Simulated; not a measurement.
# Pt on the Al site in Al₂O₃: how the atoms around it move

Pt on the Al site in Al₂O₃, a crystal with space group R3̄c: charge state +1, in a supercell of 80 atoms whose total spin moment was set to 2 μB. The atoms were relaxed with PBEsol.

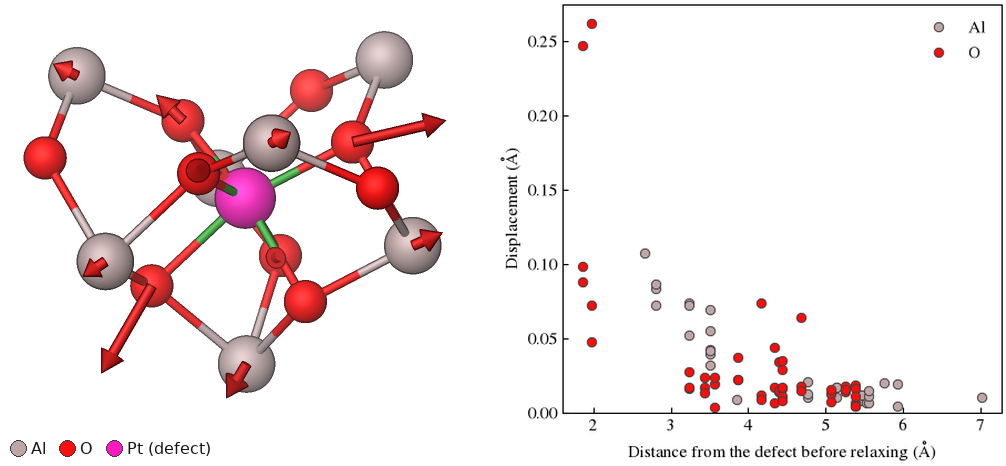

Left: the surroundings of the defect before relaxing, with arrows 6 times as long as the displacements. Right: how far each other atom moves.

The nearest neighbours of the Pt atom are six O. Their distance from it grows from 1.92 to 2.04 Å on average. The largest displacement of another atom is 0.26 Å; beyond 4.8 Å, half the shortest distance between a defect and its periodic image, no atom moves by more than 0.02 Å.

The run (relaxation of atoms, PBEsol, spin-polarised, Al31PtO48, 80 atoms, charge +1, k-mesh 1×1×1, cutoff 420 eV) took 3.6 min on 4 threads of Arm Neoverse V1, shared host.
